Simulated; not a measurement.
# Magnetic state of EuSi2Ni2 from several starts, part 2 of 2

A self-consistent run ends on one state, which hangs on the start. Several orders of EuSi2Ni2 are therefore started and their energies compared.

Plane-wave spin-polarised DFT; first run at PBEsol with U = 6 eV on Eu f; each input names its own settings.

So far. Step 2 (Start 1: ferro +++): The run ends ferromagnetic, with moments up to 6.84 μB; some typed moments fell under 0.15 μB. Step 3 (Order 2, typed as ferri ++−): The run ends ferromagnetic, with moments up to 6.84 μB; some typed moments fell under 0.15 μB.

In doubt: couplings from runs with rigid moments are approximate, which bears on exchange couplings and what follows from them.

## 5. Run 4 (antiferro q=(0,1/2,0) +−−++−)

Level of this step: PBEsol with U = 6 eV on Eu f; plane-wave spin-polarised DFT, collinear, default PAW files, self-consistent single point.

This order needs a doubled cell of 10 atoms.

Input file input.yaml:

```yaml
crystal:
  lattice:
    - [-2.0057314757, 2.0057314757, 4.8622627072]
    - [4.0114629514, -4.0114629514, 9.7245254144]
    - [2.0057314757, 2.0057314757, -4.8622627072]
  atoms:
    - { symbol: Eu, position: [0.0, 0.0, 0.0], spin: 7.0 }
    - { symbol: Eu, position: [0.0, 0.5, 0.0], spin: -7.0 }
    - { symbol: Si, position: [0.63324581, 0.316622905, 0.0] }
    - { symbol: Si, position: [0.63324581, 0.816622905, 0.0] }
    - { symbol: Si, position: [0.36675419, 0.183377095, 0.0] }
    - { symbol: Si, position: [0.36675419, 0.683377095, 0.0] }
    - { symbol: Ni, position: [0.25, 0.375, 0.5], spin: -1.0 }
    - { symbol: Ni, position: [0.25, 0.875, 0.5], spin: 1.0 }
    - { symbol: Ni, position: [0.75, 0.125, 0.5], spin: 1.0 }
    - { symbol: Ni, position: [0.75, 0.625, 0.5], spin: -1.0 }
magnetization:
  spin_polarized: true
kpoints:
  mp_grid: { grid: [14, 7, 14] }
hamiltonian:
  xc: pbesol
  hubbard:
    sites: [{ species: Eu, l: f, u_eff: 6.0 }]
    projectors: ortho-atomic
scf:
  occupations: { method: fermi_dirac, width: 0.05 }
checkpoint:
  write: ground.run
  compress: false
  write_wavefunctions: false
  write_every: 100000
```

Command:

```
$ dft run input.yaml --threads 4 --pin off --max-ram 8192MiB --backend cpu --events-out ev --progress --plain --runs-dir out
```

Numbers of over 12 decimals in the logs are rounded to 6 here.

Output:

```text
Engine: dft, x86_64-unknown-linux-gnu
Pseudopotentials: kind: paw
Pseudopotential: Eu, paw, valence charge 17, recommended cutoff 420 eV (normal), Eu.paw
Pseudopotential: Si, paw, valence charge 4, recommended cutoff 420 eV (normal), Si.paw
Pseudopotential: Ni, paw, valence charge 18, recommended cutoff 420 eV (normal), Ni.paw
Functional definition: PBEsol
  exchange = pbesol_x
  correlation = pbesol_c
Crystal: 10 atoms, lattice volume = 156.485 Å³
Basis set: ecut = 420 eV, 3053 PW (Γ)
[...]
SCF iter   8: F=—  HF=-43040.847182 eV  |F-HF|=—  |Δ(HF+E_count)|=   1.29e-2  Δρ=2.56e-3 (↑2.56e-3 ↓1.74e-3)  dr2=1.53e-2  dr2_m=3.49e-3  M=-0.000 μB ∫|m|=14.297 μB  β_m=0.90  ethr=5.98e-6  ⟨swp⟩=3.7  Hψ=119278  notcnv=0  defer=6
SCF iter   9: F=—  HF=-43040.851352 eV  |F-HF|=—  |Δ(HF+E_count)|=   4.17e-3  Δρ=4.22e-3 (↑2.62e-3 ↓4.22e-3)  dr2=5.98e-2  dr2_m=2.54e-3  M=0.002 μB ∫|m|=14.287 μB  β_m=0.62  ethr=5.98e-6  ⟨swp⟩=2.1  Hψ=105999  notcnv=0  defer=1  recentre
SCF iter  10: F=—  HF=-43040.853012 eV  |F-HF|=—  |Δ(HF+E_count)|=   1.66e-3  Δρ=7.00e-4 (↑5.28e-4 ↓7.00e-4)  dr2=2.45e-3  dr2_m=8.26e-5  M=-0.000 μB ∫|m|=14.232 μB  β_m=0.64  ethr=5.98e-6  ⟨swp⟩=4.2  Hψ=120666  notcnv=0  defer=16
```

Wall time 5 min (4 threads of Intel Xeon Platinum 8259CL at 2.50GHz (Skylake/Cascade Lake), shared host); peak memory 6.2 GiB.

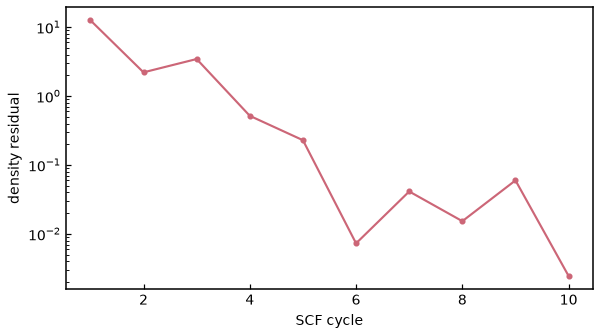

Residual by cycle in this run.

The run was cut off at its time limit.

After 10 cycles the residual stands at 0.0024.

## 6. Run 5 (antiferro q=(1/2,1/2,1/2) +−+−−+)

This order needs a doubled cell of 10 atoms.

input.yaml, the sections that differ from step 5:

```yaml
crystal:
  lattice:
    - [-4.0114629514, 4.0114629514, 9.7245254144]
    - [0.0, 0.0, 9.7245254144]
    - [0.0, 4.0114629514, 0.0]
  atoms:
    - { symbol: Eu, position: [0.0, 0.0, 0.0], spin: 7.0 }
    - { symbol: Eu, position: [0.5, 0.0, 0.0], spin: -7.0 }
    - { symbol: Si, position: [0.0, 0.63324581, 0.0] }
    - { symbol: Si, position: [0.5, 0.63324581, 0.0] }
    - { symbol: Si, position: [0.0, 0.36675419, 0.0] }
    - { symbol: Si, position: [0.5, 0.36675419, 0.0] }
    - { symbol: Ni, position: [0.5, 0.75, 0.5], spin: 1.0 }
    - { symbol: Ni, position: [0.0, 0.75, 0.5], spin: -1.0 }
    - { symbol: Ni, position: [0.0, 0.25, 0.5], spin: -1.0 }
    - { symbol: Ni, position: [0.5, 0.25, 0.5], spin: 1.0 }
kpoints:
  mp_grid: { grid: [7, 14, 14] }
# magnetization, hamiltonian, scf, checkpoint: as in step 5
```

Output:

```text
Engine: dft, x86_64-unknown-linux-gnu
Pseudopotentials: kind: paw
Pseudopotential: Eu, paw, valence charge 17, recommended cutoff 420 eV (normal), Eu.paw
Pseudopotential: Si, paw, valence charge 4, recommended cutoff 420 eV (normal), Si.paw
Pseudopotential: Ni, paw, valence charge 18, recommended cutoff 420 eV (normal), Ni.paw
Functional definition: PBEsol
  exchange = pbesol_x
  correlation = pbesol_c
Crystal: 10 atoms, lattice volume = 156.485 Å³
Basis set: ecut = 420 eV, 3049 PW (Γ)
[...]
SCF iter  12: F=—  HF=-43040.867820 eV  |F-HF|=—  |Δ(HF+E_count)|=   3.14e-4  Δρ=3.52e-4 (↑3.52e-4 ↓3.51e-4)  dr2=5.28e-4  dr2_m=6.98e-5  M=-0.000 μB ∫|m|=14.337 μB  β_m=0.86  ethr=2.33e-6  ⟨swp⟩=2.8  Hψ=62585  notcnv=0  defer=1
SCF iter  13: F=—  HF=-43040.868250 eV  |F-HF|=—  |Δ(HF+E_count)|=   4.30e-4  Δρ=1.52e-4 (↑1.52e-4 ↓1.48e-4)  dr2=7.59e-5  dr2_m=1.44e-5  M=0.000 μB ∫|m|=14.338 μB  β_m=0.85  ethr=4.33e-7  ⟨swp⟩=3.2  Hψ=84161  notcnv=0  defer=9
Initial density: handed on by an earlier stage of this run
Starting moments: Σ|m| = 4 μB on 4 of 10 sites; this step starts from the density that it was given
```

Run time: 5 min. Hardware: 4 threads; peak memory 5.1 GiB.

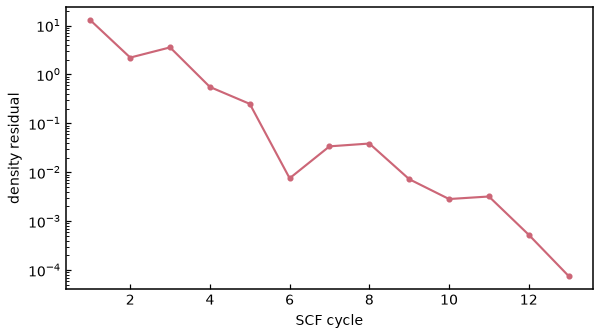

Residual by cycle in this run.

The run was cut off at its time limit.

After 13 cycles the residual stands at 7.6e-5.

## 7. The states side by side

Lowest of the starts tried; no proof of the ground state; magnetic atoms are those with over 0.25 μB in the lowest state with moments; «order kept» is no where a typed moment turned over or fell under 0.15 μB. The states reached:

```tsv
typed order	final state	order kept	energy over the lowest (meV an atom)	energy (meV a magnetic atom)	largest moment (μB)	net moment (μB a cell)	atoms
ferro +++	ferromagnetic	no	0	0	6.835	7.156	5
ferri ++-	ferromagnetic	no	0	0	6.835	7.156	5
```

## 8. Results

```json
{"lowest of the finished runs": "ferromagnetic (typed ferro +++)", "largest site moment in that state": "6.84 μB", "net moment a cell in that state": "7.16 μB"}
```

**Reading.** Of the runs that finished, the ferromagnetic state from the start «ferro +++» lies lowest, with moments up to 6.84 μB. A coupling run on the lowest state with moments reads a negative rotation (-3.9 meV a cell at q = (-0.50, -0.50, -0.50) of its cell, a point of a coarse mesh), so another order, collinear or not, may lie lower; for orders in the ranking the self-consistent energies outweigh this reading. Not in the ranking, since the run did not finish: «antiferro q=(0,1/2,0) +−+−+−», «antiferro q=(0,1/2,0) +−−++−» and «antiferro q=(1/2,1/2,1/2) +−+−−+». When it was cut, «antiferro q=(1/2,1/2,1/2) +−+−−+» had a Harris–Foulkes energy 0.83 meV an atom below the lowest ranked state, so the ranking may miss the ground state.

**Limits.** Only free energies at a smearing of 0.05 eV are compared; with states at the Fermi level the differences shift at zero width. Only 1 distinct collinear end states were compared; further patterns, canted and longer-period orders are not in the ranking. The cell is a computed entry of a database, at its computed volume; whether it is the phase that this substance takes at low temperature was not checked, so the results belong to this structure alone. The 4f shell is half filled, so it carries no orbital moment to first order.

[Logs and program files are shortened in this print: banners, set-up blocks, solver, clock and traceback lines can be left out without a mark of their own.]

[Logs are printed without paths, hosts, clocks, repeated set-up lines and the standing remarks that a program may print on its own settings, such as how far it seeks lower states.]

[Hosts, paths, dates, database ids (printed as entryN), source tags and the programs' standing remarks are cut or masked in the printed files.]

[Where a cell is said to come from a database of computed structures, the database is the Materials Project.]
